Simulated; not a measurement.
# H_O in GaBO3 (R-3c), charge −1, part 2 of 2

Aim: the structure, spin and electronic states of H_O in GaBO3 (R-3c) with charge −1. The model is a cell of 80 host atoms with 1 O taken out and 1 H put in.

Plane-wave PAW DFT, PBEsol; relaxation and single points of a defect supercell at fixed charge in a uniform background.

So far: Starting point; Relaxation, PBEsol.

**3. Single point**

Level of this step: plane-wave PAW DFT, PBEsol; single point of a charged defect supercell on the structure relaxed with PBEsol.

This run also reports how far each state near the gap is spread.

The input, qm1.point/input.yaml:

```yaml
crystal:
  checkpoint: "../qm1.relax_smeared.run"
  host: checkpoint
total_charge: -1
basis:
  ecutwfc: 420
  xc_grid: 2
hamiltonian:
  xc: pbesol
kpoints:
  mp_grid: { grid: [1, 1, 1] }
scf:
  occupations: { method: fermi_dirac, width: 0.01 }
  max_iter: 60
output:
  forces: true
  eigenvalues: true
  charged_corrections:
    epsilon: [3.9, 3.9, 3.48]
    static_epsilon: [10.39, 10.39, 11.08]
    defect_position: [0.625, 0.474462, 0.275538]
  eigenstates: { localisation: true }
  populations: true
  band_densities: [{ bands: [v1, v1] }, { bands: [c1, c1] }]
  write_density: true
  write_potential: true
  volumetric_format: npy
checkpoint:
  read: "../qm1.relax_smeared.run"
  write: "../qm1.point.run"
  compress: false
  write_wavefunctions: false
  write_every: 100000
```

The run is started by

```console
dft run input.yaml --threads 4 --pin off --max-ram 7536MiB --backend cpu --events-out ev --progress --plain --runs-dir out
```

Numbers of over 12 decimals in the logs are rounded to 6 here.

The log of the run:

```text
[...]
crystal.checkpoint: the structure is that of <dir>, a `relax` run, at its step 24: its result, under pbesol at a charge of -1 e; 80 atoms read, 0 with a starting moment; crystal.structure_sha256 for this input is
[...]
Crystal: 80 atoms, lattice volume = 688.139 Å³
Basis set: ecut = 420 eV, 13447 PW (Γ), exchange–correlation on 150×150×150 points (8 copies of the dense FFT grid, shifted against one another)
Bands: 350, of which v1, the nominal top of the filled ones, is band 270 counted from 1 (269 counted from 0)
Symmetry: 1 space group operations
[...]
k-points: 1
[...]
Stability of the state it starts from, as read at its close in the unpolarized treatment: not read negative (Ritz values of 1 − χ₀K, real part plus size of imaginary part, from 1.1 to 1.3, by its mixing steps under no symmetry)
[...]
SCF iter   1: F=—  HF=-88746.864673 eV  |F-HF|=—  |Δ(HF+E_count)|=         —  Δρ=3.97e-7  dr2=1.99e-9  ethr=1.17e-12  ⟨swp⟩=4.0  Hψ=846  notcnv=0
[...]
SCF iter   2: F=-88746.864673 eV  HF=-88746.864673 eV  |F-HF|=4.95e-10  |Δ(HF+E_count)|=  1.16e-10  Δρ=2.56e-7  dr2=9.63e-10  ethr=1.00e-12  ⟨swp⟩=6.0  Hψ=1388  notcnv=0
SCF 1 converged in 2 iterations: F = -88746.864673 eV  dr2 = 9.63e-10
[...]
SCF converged after 2 iterations
Free energy (F): -88746.864673 eV
[...]
Internal energy: -88746.864673 eV  (E = F + TS)
E sigma→0 (E₀):  -88746.864673 eV
Fermi energy:    10.920720 eV
[...]
--- Forces (eV/Å), atoms counted from 1 ---
  atom   1  Ga    -0.00118991     0.00019850     0.00135109
  atom   2  Ga    -0.00003989     0.00019340    -0.00031565
  [... 12 atoms left out ...]
  atom  15  O      0.00130870     0.00085243     0.00133586
  [... 9 atoms left out ...]
  atom  25  O     -0.00394534    -0.00198475    -0.00391099
  [... 2 atoms left out ...]
  atom  28  O     -0.00182229     0.00093263     0.00124883
  [... 12 atoms left out ...]
  atom  41  Ga    -0.00201076    -0.00168088     0.00439168
  [... 3 atoms left out ...]
  atom  45  O      0.00073882    -0.00071334    -0.00075066
  atom  46  H     -0.00315887     0.00276461     0.00650408
  atom  47  O     -0.00049884     0.00005458     0.00004208
  [... 15 atoms left out ...]
  atom  63  B      0.00293647    -0.00365251    -0.00046304
  [... 8 atoms left out ...]
  atom  72  Ga     0.00317100     0.00062305    -0.00269772
  [... 4 atoms left out ...]
  atom  77  O     -0.00091144    -0.00050393    -0.00327256
  [... 3 atoms left out ...]
  max |Σ_I F_I| component: 2.14e-5 eV/Å
[...]
F Makov-Payne    = n/a  (the rows are of the electrons' constant alone; dft place-levels tells what screens the charge)
[...]
--- Band table (eV) ---
[...]
--- Löwdin populations: 80 sites ---
  site symbol       q [e]
     0     Ga     11.9745
     1     Ga     11.9738
  [... 12 atoms left out ...]
    14      O      6.4863
  [... 9 atoms left out ...]
    24      O      6.5018
  [... 2 atoms left out ...]
    27      O      6.4947
  [... 12 atoms left out ...]
    40     Ga     12.0289
  [... 3 atoms left out ...]
    44      O      6.4959
    45      H      1.0135
    46      O      6.4909
  [... 15 atoms left out ...]
    62      B      2.8467
  [... 8 atoms left out ...]
    71     Ga     12.3393
  [... 4 atoms left out ...]
    76      O      6.5094
  [... 3 atoms left out ...]
  spilling = 0.004511 (of n_electrons = 540.000000)
--- Band densities, each state counted as filled ---
  window                                       electrons  max residual (eV)  cut levels
  bands: [v1, v1]                               2.000000             2.8e-9           0
  bands: [c1, c1]                               2.000000             3.4e-6           0
```

Elapsed: 5.4 s, on 4 threads of Arm Neoverse V2, shared host; peak memory 1.2 GiB; 19 s of CPU time.

From eigenstates.tsv, first k-point; energies on the run's zero. The participation number counts the atoms that a state is spread over, of 80; bands count from 0.

```csv
spin,band,energy (eV),occupation,participation,largest share on,share
both,264,7.452,2.00,21.6,O15,0.10
both,265,7.465,2.00,22.7,O60,0.10
both,266,7.516,2.00,18.4,O38,0.15
both,267,7.586,2.00,20.5,O27,0.10
both,268,7.603,2.00,10.6,O77,0.25
both,269,10.040,2.00,8.7,Ga72,0.23
both,270,11.802,0.00,59.7,Ga41,0.04
both,271,12.575,0.00,28.7,Ga41,0.12
both,272,12.813,0.00,48.1,Ga12,0.05
both,273,12.950,0.00,32.1,Ga71,0.10
both,274,13.238,0.00,31.1,Ga72,0.12
```

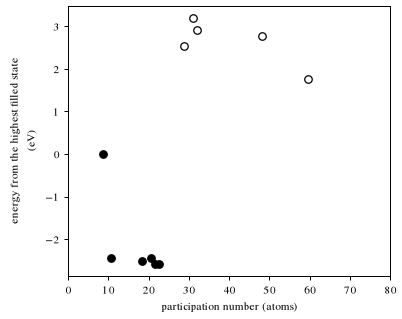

States next to the filling edge at the first k-point: energy against spread. Filled marks are occupied, open marks empty.

Under PBEsol at the zone centre alone, the highest filled state is spread over 9 of 80 atoms, and the lowest empty one, 1.76 eV above it, is spread over 60 of 80 atoms.

Löwdin populations of the atoms near the centre, and their excess over far atoms of the same element, which can also hold differences between inequivalent host sites (the log counts sites from 0):

```csv
atom,distance from the centre (Å),electrons,excess
H46,0.92,1.013,-
B63,1.12,2.847,0.424
Ga72,1.72,12.339,0.363
Ga41,2.08,12.029,0.052
O77,2.24,6.509,0.014
O25,2.33,6.502,0.006
O47,2.72,6.491,-0.005
O45,2.76,6.496,0.000
```

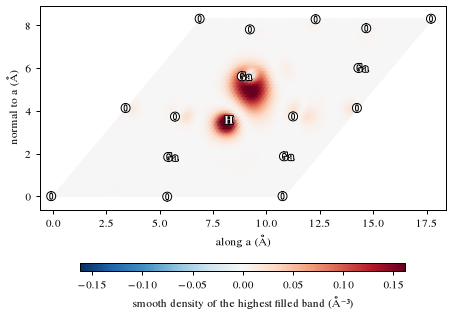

Smooth density of the highest filled band in the ac plane at fractional y = 0.474, through the centre, with atoms of O and Ga and H within 0.45 Å of it.

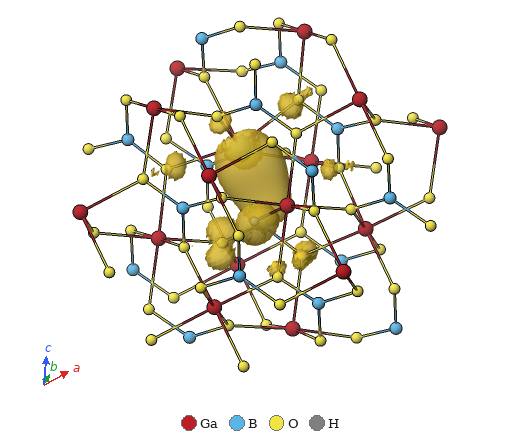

Surfaces of smooth density of the highest filled band = ±0.061 Å⁻³, which hold about 50 % of the integral of its size. The two colours are the two signs. Atoms within 5.5 Å of the centre are drawn.

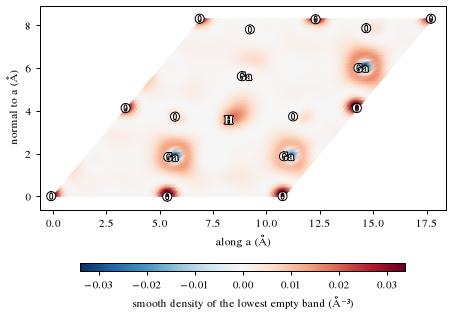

Smooth density of the lowest empty band in the ac plane at fractional y = 0.474, through the centre, with atoms of O and Ga and H within 0.45 Å of it.

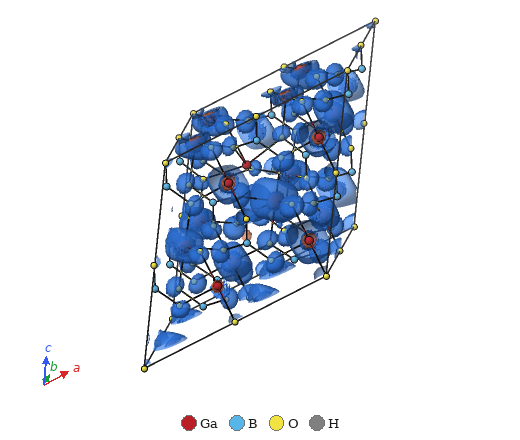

Surfaces of smooth density of the lowest empty band = ±0.0088 Å⁻³, which hold about 50 % of the integral of its size. The two colours are the two signs. Bonds to atoms that aren't drawn are left out. H lies hidden behind other atoms in this view.

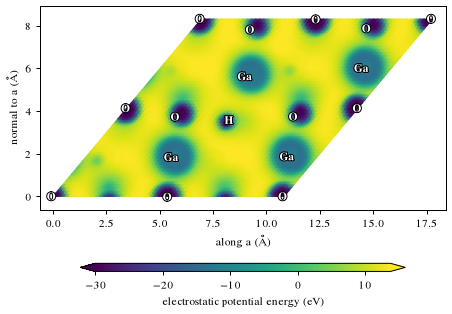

Electrostatic potential energy in the ac plane at fractional y = 0.474, through the centre, with atoms of O and Ga and H within 0.45 Å of it. With pseudopotentials it is smooth inside the atoms' cores, unlike the true potential.

From the caveats of place-levels on the PBEsol run of this state at the zone centre alone, each cut to its opening words:

- charge −1: its only k-point is the zone centre, where a defect's energies can be off by tenths of an eV or more
- charge −1: its alignment with the host at atomic sites is doubtful: the mean over the far sites moves by +0.0507 eV from their farther parts to their nearer, more than [...]
- charge −1: the far atoms show a dipole or second moment of the defect's charge, for which the correction takes or leaves out 0.308 eV: further moments aren't read, and [...]
- charge −1: its displacements don't fall off away from the defect: farther atoms stand 0.033 Å off the host's places

**4. Results**

```json
{"charge": "−1", "total moment": "none, the run has no spin polarisation", "energy gained in the first finished relaxation of this state as set up": "3.33 eV, from the randomly displaced start", "largest displacement from the ideal sites": "0.92 Å", "neighbours of H46": "B 1.31, Ga 1.73, O 2.16, O 2.17, O 2.18, O 2.36 Å", "correction by place-levels, image charge and alignment (PBEsol)": "0.58 eV", "move of H46 off its site": "0.92 Å", "highest filled state at the first k-point": "spread over 9 of 80 atoms", "lowest empty state at the first k-point": "1.76 eV above it, spread over 60 of 80 atoms"}
```

At charge −1 the cell relaxes by 3.33 eV from its start (a figure that depends in part on that start) in its first finished relaxation; after the last one (PBEsol) atoms stand up to 0.92 Å from the ideal sites; at the first k-point the highest filled state is spread over 9 of 80 atoms and the lowest empty one lies 1.76 eV above it. place-levels (PBEsol) holds charge −1 at 0 μB, and puts (+1/−1) at 4.03 eV above the valence top, with a gap of 4.17 eV. The energy fell by 3.328 eV from the randomly displaced start; against the sites as typed, H46 ends farthest off, by 0.92 Å, once the mean shift is taken out. H46 ends 0.92 Å from where it was put, so the defect's name tells the start alone. Against a neutral run at the same places, place-levels reads the difference in charge as narrow (1.24 Å where it is widest against the cell, wide from 1.32 Å); the carrier so read can be that of either run. What this leaves open: sampling at the zone centre alone can move energies of charged and open-shell states by tenths of an eV or more in cells of this size; PBEsol makes the gap too small and tends to spread out bound carriers.

[Logs are printed without paths, hosts, clocks, repeated set-up lines and the standing remarks that a program may print on its own settings, such as how far it seeks lower states.]

[Hosts, paths, dates, database ids (printed as entryN), source tags and the programs' standing remarks are cut or masked in the printed files.]

[A defect's name tells the site on which it was built; relaxed atoms can leave that site.]

[For some hosts the program warned that the k-mesh of the response run may be too coarse for force constants and the static dielectric constant; such warnings are not shown here.]
